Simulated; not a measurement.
# LiF with a Li vacancy: spectral function in the small cell's zone, part 2 of 2

Wanted: the spectral function A(k,E) of LiF with a Li vacancy along the parent's path.

DFT, r2SCAN, plane-wave PAW, default files, scalar-relativistic.

So far. Step 2 (The host crystal): At -2.1 GPa the cell is away from the equilibrium volume of this level: left free, it would shrink.

## (3) Relaxing the atoms (continued)

Step by step:

```tsv
step	energy less that of the first step (eV)	largest force component (eV/Å)
1	0.0000	0.5959
2	-0.1598	0.2502
3	-0.2034	0.0586
4	-0.2071	0.0565
5	-0.2095	0.0068
```

Forces are held to the 4 operations that the run works with; a distortion that breaks them can't arise in this run.

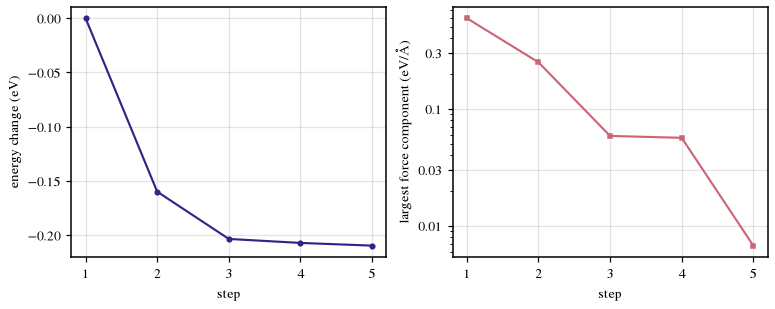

Energy and largest force along the relaxation.

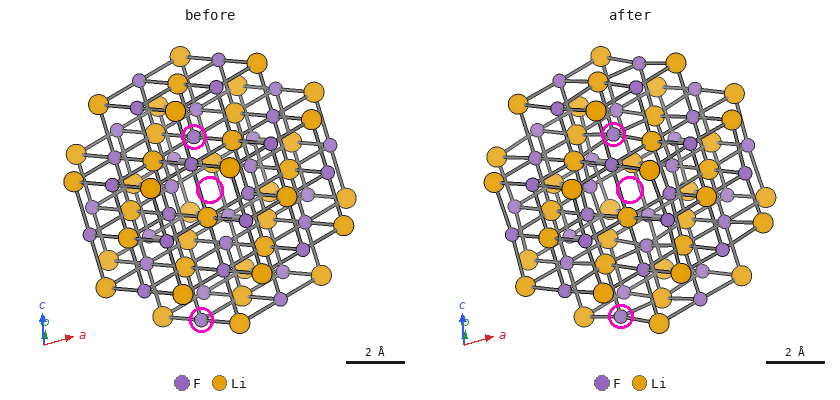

Before and after: the atoms that start within 5 Å of the centre. F7, which moves most, is ringed if it is among them. A ring with no atom in it marks the empty centre.

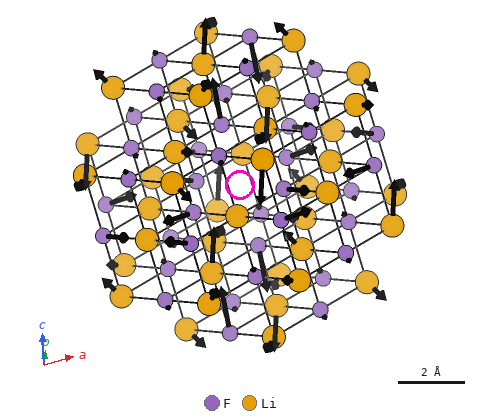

Displacements in the relaxation near the centre, exaggerated; the longest in the cell stands for 0.10 Å. A ring marks the centre wherever it is empty.

The atoms that moved most (Å):

```tsv
atom	dx	dy	dz	length
F7	-0.013	-0.103	0.000	0.104
F6	0.013	0.103	0.000	0.104
Li21	-0.038	-0.081	0.000	0.089
Li14	0.038	0.081	0.000	0.089
F5	-0.085	0.015	0.000	0.086
F8	0.085	-0.015	0.000	0.086
F11	0.000	0.000	-0.082	0.082
F2	0.000	0.000	0.082	0.082
```

Numbers from this step:

```
free energy             : -12007.4739 eV
energy at zero smearing : -12007.4655 eV
smearing term TS        : 0.01694 eV
Fermi energy            : -0.02842 eV
magnetization           : 1.0000 μB
absolute magnetization  : 1.085 μB
symmetry operations     : 4
```

The relaxation ends 9.1 meV an atom lower, with a largest force component of 0.0068 eV/Å.

## (4) Effective bands

The supercell folds the bands of 12 small cells together. Projecting each state on the small cell's wave vectors undoes that and gives the initial-state part of what angle-resolved photoemission maps, without matrix elements.

input.yaml

```yaml
crystal:
  lattice:
    - [-4.028, 0.0, 4.028]
    - [-4.028, 0.0, -4.028]
    - [-2.014, -6.042, 0.0]
  atoms:
    - { symbol: F, position: [0.4177988486, 0.4171226714, 0.3310549854] }
    - { symbol: F, position: [0.2602038872, 0.2397961128, 0.0], spin: 0.3 }
    - { symbol: F, position: [0.0828773286, 0.0822011514, 0.6689450146] }
    - { symbol: F, position: [0.4159323163, 0.9159323163, 0.3355506234] }
    - { symbol: F, position: [0.2611088145, 0.7611088145, -0.0024649073], spin: 0.3 }
    - { symbol: F, position: [0.0860017142, 0.5860017142, 0.6495480055], spin: 0.3 }
    - { symbol: F, position: [0.9139982858, 0.4139982858, 0.3504519945], spin: 0.3 }
    - { symbol: F, position: [0.7388911855, 0.2388911855, 0.0024649073], spin: 0.3 }
    - { symbol: F, position: [0.5840676837, 0.0840676837, 0.6644493766] }
    - { symbol: F, position: [0.9171226714, 0.9177988486, 0.3310549854] }
    - { symbol: F, position: [0.7397961128, 0.7602038872, 0.0], spin: 0.3 }
    - { symbol: F, position: [0.5822011514, 0.5828773286, 0.6689450146] }
    - { symbol: Li, position: [0.3286908324, 0.8286908324, 0.6691427087], spin: 0.3 }
    - { symbol: Li, position: [0.1652748547, 0.6652748547, 0.3199473041], spin: 0.3 }
    - { symbol: Li, position: [0.3276427133, 0.336251872, 0.671809339], spin: 0.3 }
    - { symbol: Li, position: [0.163748128, 0.1723572867, 0.328190661], spin: 0.3 }
    - { symbol: Li, position: [0.0, 0.0, 0.0], spin: 0.3 }
    - { symbol: Li, position: [0.836251872, 0.8276427133, 0.671809339], spin: 0.3 }
    - { symbol: Li, position: [0.6723572867, 0.663748128, 0.328190661], spin: 0.3 }
    - { symbol: Li, position: [0.5, 0.5, 0.0], spin: 0.3 }
    - { symbol: Li, position: [0.8347251453, 0.3347251453, 0.6800526959], spin: 0.3 }
    - { symbol: Li, position: [0.6713091676, 0.1713091676, 0.3308572913], spin: 0.3 }
    - { symbol: Li, position: [0.5, 0.0, 0.0] }
magnetization:
  spin_polarized: true
kpoints:
  mp_grid: { grid: [4, 4, 4] }
scf:
  occupations: { method: fermi_dirac, width: 0.02 }
  n_extra_bands: 17
hamiltonian:
  xc: r2scan
  pseudopotentials: { kind: paw }
output:
  forces: true
  stress: true
  dos:
    projected:
      site_lists:
        F: [0, 1, 2, 3, 4, 5, 6, 7, 8, 9, 10, 11]
        Li: [12, 13, 14, 15, 16, 17, 18, 19, 20, 21, 22]
    de: 0.05
    e_range: [-30, 12]
    method: { smearing: { sigma: 0.1, scheme: gaussian } }
  eigenstates:
    kpoints:
      - [0.0, 0.0, 0.0]
      - [0.0, 0.0, -0.15]
      - [0.0, 0.0, -0.3]
      - [0.0, 0.0, -0.45]
      - [0.0, 0.0, 0.4]
      - [0.0, 0.0, 0.25]
      # [... 33 more points ...]
      - [-0.25, -0.25, 0.375]
      - [-0.125, -0.125, 0.4375]
    e_range: [-9.0, 7.0]
    unfold: { supercell_matrix: [[2, 0, -2], [0, -2, 0], [-1, 1, -2]] }
```

Started as:

```sh
$ dft run input.yaml --threads 8 --pin off --max-ram 12288MiB --backend cpu --events-out ev --progress --plain --runs-dir out
```

Numbers of over 12 decimals in the logs are rounded to 6 here.

Output:

```text
[...]
Crystal: 23 atoms, lattice volume = 196.060 Å³
Basis set: ecut = 500 eV, 5015 PW (Γ), exchange–correlation on 180×180×192 points (64 copies of the dense FFT grid, shifted against one another)
Bands: 76, of which v1, the nominal top of the filled ones, is band 59 counted from 1 (58 counted from 0)
Symmetry: 4 space group operations
[...]
k-points: 24 of 64
[...]
Starting moments: Σ|m| = 4.8 μB on 16 of 23 sites
[...]
SCF iter   1: F=—  HF=-12004.158325 eV  |F-HF|=—  |Δ(HF+E_count)|=         —  Δρ=5.90e-2 (↑2.19e-2 ↓5.90e-2)  dr2=4.56e0  dr2_τ=8.07e-2  dr2_m=1.99e0  M=1.000 μB ∫|m|=1.170 μB  β_m=0.30  ethr=3.10e-3  ⟨swp⟩=7.2  Hψ=14803  notcnv=0  defer=94
[...]
SCF iter  23: F=-12007.473936 eV  HF=-12007.473936 eV  |F-HF|=9.40e-8  |Δ(HF+E_count)|=   2.20e-7  Δρ=4.13e-6 (↑4.06e-6 ↓4.13e-6)  dr2=5.84e-8  dr2_τ=1.53e-9  dr2_m=2.60e-10  M=1.000 μB ∫|m|=1.085 μB  ethr=8.55e-11  ⟨swp⟩=13.3  Hψ=17920  notcnv=0
SCF 1 converged in 23 iterations: F = -12007.473936 eV  dr2 = 5.84e-8
[...]
this state was not tested for a lower state beside it, because the mixer in use, unlike msr1, does not test its closes by its own steps (another_mixer; see scf.mixing.algorithm and scf.lower_state_search)
NSCF: frozen V_eff on 41 k-points
SCF converged after 23 iterations
Magnetization: 1.0000 μB (59.0000 up, 58.0000 down)
Absolute magnetization: 1.0852 μB (∫|ρ↑−ρ↓|, with the PAW one-centre terms)
[...]
Per-site moments (μB) at R_I (Å): [(0.031278, 0.825098), (0.127343, 0.796866), (0.031278, 0.825098), (0.048468, 0.831518), (0.123662, 0.795931), (0.129410, 0.813236), (0.129410, 0.813236), (0.123662, 0.795931), (0.048468, 0.831518), (0.031278, 0.825098), (0.127343, 0.796866), (0.031278, 0.825098), (-0.000683812, 0.819881), (-0.000721247, 0.805148), (-0.000772761, 0.818369), (-0.000772761, 0.818369), (-0.000970647, 0.825098), (-0.000772761, 0.818369), (-0.000772761, 0.818369), (-0.000970647, 0.825098), (-0.000721247, 0.805148), (-0.000683812, 0.819881), (-0.000398979, 0.795931)]
Free energy (F): -12007.473936 eV
[...]
Internal energy: -12007.456994 eV  (E = F + TS)
E sigma→0 (E₀):  -12007.465465 eV
Entropy (-TS):   -0.016943 eV (-0.737 meV/atom)
Fermi energy:    -0.028433 eV
[...]
--- Forces (eV/Å), atoms counted from 1 ---
  atom   1  F     -0.00068600     0.00008131     0.00139827
  atom   2  F      0.00000000     0.00000000     0.00572947
  atom   3  F      0.00068600    -0.00008131     0.00139827
  atom   4  F     -0.00342843     0.00344605     0.00000000
  atom   5  F     -0.00543706     0.00277236     0.00000000
  atom   6  F     -0.00674655     0.00174820     0.00000000
  atom   7  F      0.00674655    -0.00174820     0.00000000
  atom   8  F      0.00543706    -0.00277236     0.00000000
  atom   9  F      0.00342843    -0.00344605     0.00000000
  atom  10  F     -0.00068600     0.00008131    -0.00139827
  atom  11  F      0.00000000     0.00000000    -0.00572947
  atom  12  F      0.00068600    -0.00008131    -0.00139827
  atom  13  Li     0.00319243     0.00198698     0.00000000
  atom  14  Li     0.00215253    -0.00394431     0.00000000
  atom  15  Li    -0.00079206     0.00005454    -0.00076334
  atom  16  Li     0.00079206    -0.00005454    -0.00076334
  atom  17  Li     0.00000000     0.00000000     0.00000000
  atom  18  Li    -0.00079206     0.00005454     0.00076334
  atom  19  Li     0.00079206    -0.00005454     0.00076334
  atom  20  Li     0.00000000    -0.00000000     0.00000000
  atom  21  Li    -0.00215253     0.00394431     0.00000000
  atom  22  Li    -0.00319243    -0.00198698     0.00000000
  atom  23  Li     0.00000000     0.00000000     0.00000000
  max |Σ_I F_I| component: 8.67e-19 eV/Å
--- Stress (GPa, compression-positive) ---
       -1.712418      -0.314381       0.000000
       -0.314390      -1.541834       0.000000
        0.000000       0.000000      -1.648147
  P = ⅓ Tr σ = -1.6341 GPa (-16.341 kbar)
--- Band table (eV; the first three rows and the last of 48) ---
  k-point 0 ↑: bands = [... 55 lower, -0.4126, -0.2304, -0.2141, -0.2063, 10.0341, 11.9966, 12.2542, 12.7148, ... 13 higher]
  k-point 1 ↑: bands = [... 55 lower, -0.4383, -0.3898, -0.2732, -0.2709, 10.3276, 12.1550, 12.2554, 12.4480, ... 13 higher]
  k-point 2 ↑: bands = [... 55 lower, -0.3964, -0.3957, -0.3951, -0.3921, 11.0999, 11.2185, 11.9914, 12.2869, ... 13 higher]
  k-point 23 ↓: bands = [... 55 lower, -0.2614, -0.2533, -0.2000, 0.0238, 12.2228, 12.6223, 12.6759, 12.7443, ... 13 higher]
```

Run time: 81 s. Hardware: 8 threads of Arm Neoverse N1, shared host; peak memory 1.9 GiB.

Numbers from this step:

* Fermi energy: -0.02843 eV
* pressure: -1.634 GPa
* zero of energy: Fermi level
* share of occupied states in no projected shell: 0.0056 of the occupied states in the window
* DOS at the Fermi level: 10.25 states/eV/cell

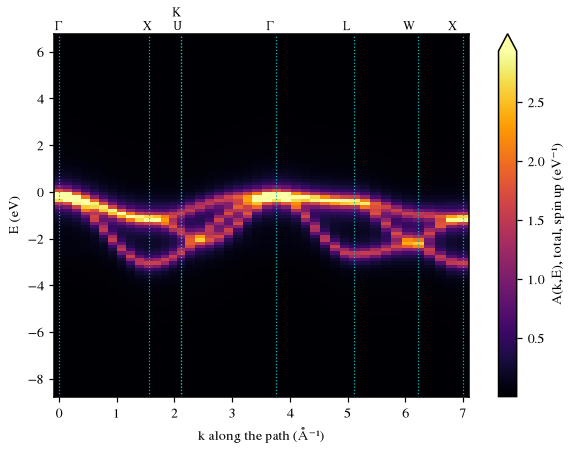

A(k,E), total, spin up over k along the path and E. Zero: Fermi level.

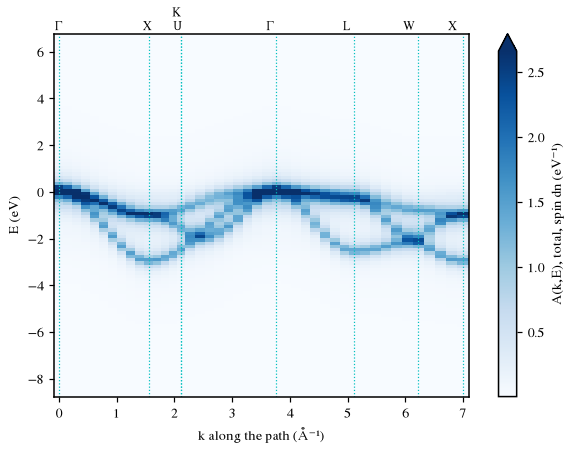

A(k,E), total, spin dn over k along the path and E. Zero: Fermi level.

Peaks of A(k,E) at the labelled points: for each region the eleven nearest the zero at most, each over 6 % of that point's highest, less those above the energy where the solved bands run out; weight and spread sum the levels within three half widths or 0.3 eV, so near peaks share levels. Peaks of the spectral function:

```tsv
point	weight on	E (eV)	A (1/eV)	weight near the peak	rms spread of levels (eV)
Γ	total	-0.12	6.853	5.812	0.143
X	total	-3	2.915	1.95	0.071
X	total	-1.08	5.088	3.861	0.11
U	total	-2.54	2.781	2.017	0.123
U	total	-1.66	2.803	2.078	0.199
U	total	-0.86	2.717	2.514	0.269
K	total	-2.54	2.935	2.005	0.13
K	total	-1.66	2.756	2.061	0.178
K	total	-0.84	2.856	2.073	0.145
L	total	-2.62	2.731	1.96	0.099
L	total	-0.38	5.119	3.948	0.148
W	total	-2.16	4.873	3.872	0.15
W	total	-0.9	2.568	2.057	0.17
```

The DOS has structure finer than the step of the table below, so its rows give means over 2.5 eV, whole bins alone (the curve runs from -23.1 to 11.9 eV). Peaks (eV: height): total -20.68: 44.3, -2.38: 29.6, -0.57: 44.9; F 2p -2.38: 28.1, -0.57: 44.5; Li 2s -20.98: 2.51, -2.27: 1.22, 11.22: 1.51, 11.53: 2.58; Li 2p* -2.38: 0.229, -0.88: 0.276, 11.53: 0.237; F 2s -20.68: 43.2.

* holds the states left over by the projection beside any projected weight of its own. Table of DOS by E, zero at the Fermi level; means over each step; values in states/eV/cell:

```tsv
E (eV)	total	F 2p	Li 2s	Li 2p*	F 2s
-20.0	9.44	0.00654	0.474	0	8.95
-17.5	0	0	0	0	0
-15.0	0	0	0	0	0
-12.5	0	0	0	0	0
-10.0	0	0	0	0	0
-7.5	0	0	0	0	0
-5.0	0	0	0	0	0
-2.5	12.5	12.0	0.413	0.114	0.0416
0.0	16.3	16.1	0.0592	0.101	0.0124
2.5	0	0	0	0	0
5.0	0	0	0	0	0
7.5	0	0	0	0	0
10.0	0.483	0.0213	0.341	0.0136	0.106
```

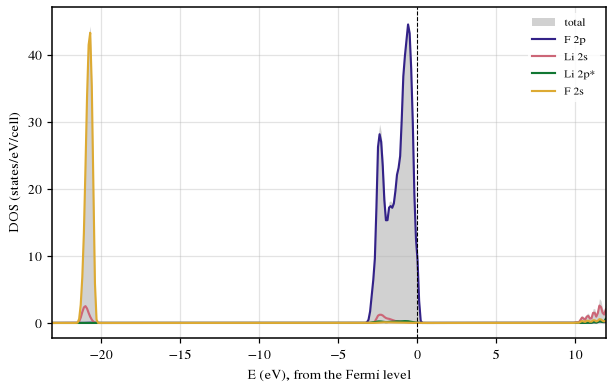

DOS, plotted against E.

Simulated valence spectra by photon energy, shown to 13 eV, since a deeper line would dwarf them at some energies; the 100 % can be that line's tail at the edge; this run's widths, added to any smearing of the DOS itself: Gaussian 0.35 eV, Lorentzian 0.2 eV plus 0.08 an eV of depth. Intensity against binding energy, zero at the Fermi level; values in % of the maximum within 13 eV:

```tsv
binding energy (eV)	21.2 eV	150 eV	1253.6 eV	1486.7 eV	5950 eV
-1	2.45	2.49	2.77	2.82	3.79
0	33.3	33.3	33.5	33.5	34.0
1	80.3	80.3	80.8	80.9	82.6
2	51.2	51.1	52.6	52.8	57.6
3	14.3	14.4	14.9	15.0	16.7
4	2.07	2.14	2.63	2.72	4.39
5	0.891	0.969	1.51	1.61	3.46
6	0.508	0.598	1.21	1.33	3.41
7	0.331	0.435	1.14	1.27	3.66
8	0.234	0.354	1.17	1.32	4.10
9	0.174	0.316	1.28	1.46	4.72
10	0.135	0.304	1.45	1.66	5.56
11	0.108	0.314	1.70	1.96	6.69
12	-	0.343	2.06	2.39	8.24
```

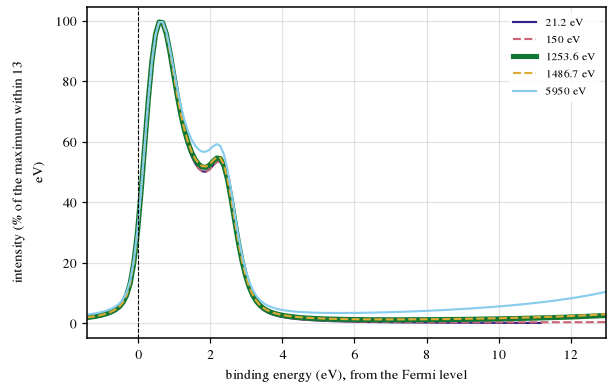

Intensity, plotted against binding energy.

Maxima picked by a test of local sharpness, so broad peaks and shoulders can be missing; peaks within 0.45 eV of a curve's cut are left out. Valence peaks, by row:

```tsv
photon energy (eV)	binding energy (eV)	height (% of the maximum within 13 eV)	main shell	its share (%)
21.2	2.25	53.63	F 2p	99.23
21.2	0.6	100	F 2p	99.91
150	20.75	21.5	F 2s	99.59
150	2.25	53.52	F 2p	99.39
150	0.6	100	F 2p	99.86
1254	20.75	166	F 2s	99.93
1254	2.2	54.76	F 2p	96.29
1254	0.6	100	F 2p	99.05
1487	20.75	193.4	F 2s	99.94
1487	2.2	55	F 2p	95.73
1487	0.6	100	F 2p	98.9
5950	20.75	685.1	F 2s	99.97
5950	2.2	59.26	F 2p	86.37
5950	0.65	100	F 2p	95.98
```

The intensity has structure finer than the step of the table below, so its rows give means over 2 eV, whole bins alone (the curve runs from -23.1 to 1.43 eV). Peaks (eV: height): F K -0.7: 99.7; F K, E along x -0.7: 99.8; F K, E along y -0.7: 99.0; F K, E along z -0.7: 100.

Shapes are the site's partial DOS without matrix elements, which overweights lines from ligand s bands. Intensity against emission energy less the core level's binding energy, zero at the Fermi level; means over each step; values in % of the unpolarised maximum:

```tsv
emission energy less the core level's binding energy (eV)	F K	F K, E along x	F K, E along y	F K, E along z
-22	0.0324	0.0325	0.0320	0.0324
-20	0.0411	0.0413	0.0407	0.0411
-18	0.0404	0.0404	0.0403	0.0404
-16	0.0505	0.0504	0.0504	0.0504
-14	0.0676	0.0674	0.0674	0.0674
-12	0.0960	0.0958	0.0959	0.0958
-10	0.148	0.148	0.148	0.148
-8	0.259	0.259	0.259	0.259
-6	0.586	0.585	0.585	0.585
-4	3.88	3.87	3.88	3.87
-2	51.7	51.6	51.8	51.6
0	46.8	46.4	46.3	46.5
```

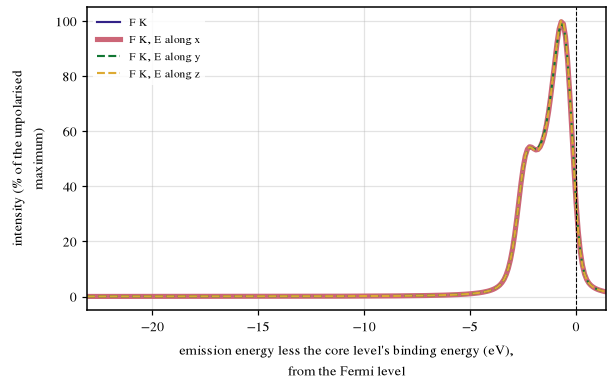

Intensity, plotted against emission energy less the core level's binding energy.

Recipe: projected DOS times atomic cross section and asymmetry factor (unpolarised light, 45° from the beam), occupied states only, Fermi edge at 300 K, a Lorentzian width of 0.2 eV growing by 0.08 eV per eV of binding energy, and a resolution of 0.35 eV. Curves are cut 10 eV under the photon energy, above any shell that the free atom's threshold puts out of reach, or at the lower edge of the window: 11.2 eV at 21.2 eV, 23.1 eV at 150 eV, 23.1 eV at 1253.6 eV, 23.1 eV at 1486.7 eV and 23.1 eV at 5950 eV. A star in tables and legends marks shells that hold the states left over by the projection (0.6 % of the filled ones), a stand-in for orbitals that the files don't project on. Matrix elements of the solid and inelastic losses aren't modelled, nor non-dipole terms, which matter above 3 keV.

How the area divides among the shells (%):

```tsv
shell	21.2 eV	150 eV	1253.6 eV	1486.7 eV	5950 eV
F 2s	0.0	24.2	71.4	74.4	91.4
F 2p	99.7	75.7	28.6	25.5	8.6
```

States with weight above 0.08 nearest the zero at Γ of the zone, within the window kept, -3.1 to 0.1 eV (levels that the program groups as degenerate share a row):

```tsv
E (eV)	weight, total	spin
-0.20	0.92	up
-0.19	0.91	up
-0.18	0.93	up
0.02	0.88	down
0.03	0.90	down
0.04	0.90	down
```

States with weight above 0.08 nearest the zero at X of the zone, within the window kept, -3.1 to 0.1 eV (levels that the program groups as degenerate share a row):

```tsv
E (eV)	weight, total	spin
-3.07	0.35	up
-3.05	0.62	up
-2.94	0.89	down
-1.18	0.09	up
-1.17	0.33	up
-1.16	0.83	up
-1.15	0.64	up
-1.03	0.43	down
-0.97	0.87	down
-0.94	0.47	down
```

States with weight above 0.08 nearest the zero at K of the zone, within the window kept, -3.1 to 0.1 eV (levels that the program groups as degenerate share a row):

```tsv
E (eV)	weight, total	spin
-1.68	0.65	up
-1.62	0.39	down
-1.48	0.45	down
-1.03	0.11	up
-0.90	0.68	up
-0.88	0.12	down
-0.84	0.11	up
-0.78	0.25	down
-0.73	0.45	down
-0.65	0.12	down
```

The largest force component on a free atom is 0.007 eV/Å, so the atoms are at rest for these settings too. At the Fermi level the DOS is 10.25 states/eV a cell, and on the broadened curves F 2p holds 100 % of the total there.

## (5) What came out

```
least gap of the main run, on its meshes and path                                                       : under 0.05 eV or none
weight of the stored levels near the edges (6 eV each way at most) held by levels of under half a state : 41 %, in 21.6 levels a point
strongest listed peak within 13 eV of the zero, at 1486.7 eV                                            : 0.6 eV binding, mostly F 2p
strongest listed peak within 13 eV of the zero, at 21.2 eV                                              : 0.6 eV binding, mostly F 2p
```

In LiF with a Li vacancy, 34 % of the unfolded weight of the stored levels near the edges (6 eV each way at most) lies in levels of weight 0.8 or more, which follow one band of the small cell, and 41 % in levels under 0.5 (counting the strongest levels, 40 or so a point); close or degenerate levels can share a band's weight without a visible splitting, and the cell has no clear gap on its mesh. At 21.2 eV the valence spectrum has its highest listed peaks within 10.8 eV at 0.6 eV (F 2p) and 2.2 eV (F 2p). At 1486.7 eV the valence spectrum has its highest listed peaks within 13 eV at 0.6 eV (F 2p) and 2.2 eV (F 2p), and the deeper F 2s line at 20.8 eV is higher still. The shell named is the one with most of the intensity, cross sections included, not always the one with most states there. In the main run, from 1486.7 eV towards hard X-rays the F 2s share grows by 17 points, as its cross section falls more slowly with photon energy than those of the shells it gains on. The state is magnetic, reached from one typed start; no other magnetic start was tried. The k-mesh is coarse for a metal, so the DOS at the Fermi level and fine peaks carry mesh artefacts. r²SCAN tends to overstate moments in itinerant metals. Point labels of the unfolded spectra are those of the small cell's ideal zone; band tables of other cells use their own zones, and a strained cell shifts the points a little. One cell of 23 atoms and one direction of each star were sampled; over many such cells the split levels would merge into broadened bands.

[Logs are printed without paths, hosts, clocks, repeated set-up lines and the standing remarks that a program may print on its own settings, such as how far it seeks lower states.]

[Hosts, paths, dates, database ids (printed as entryN), source tags and the programs' standing remarks are cut or masked in the printed files.]

[Maps of the electrostatic potential energy from the program leave out the sawtooth potential of an applied field or a dipole correction, so their vacuum need not be flat; work functions include it.]
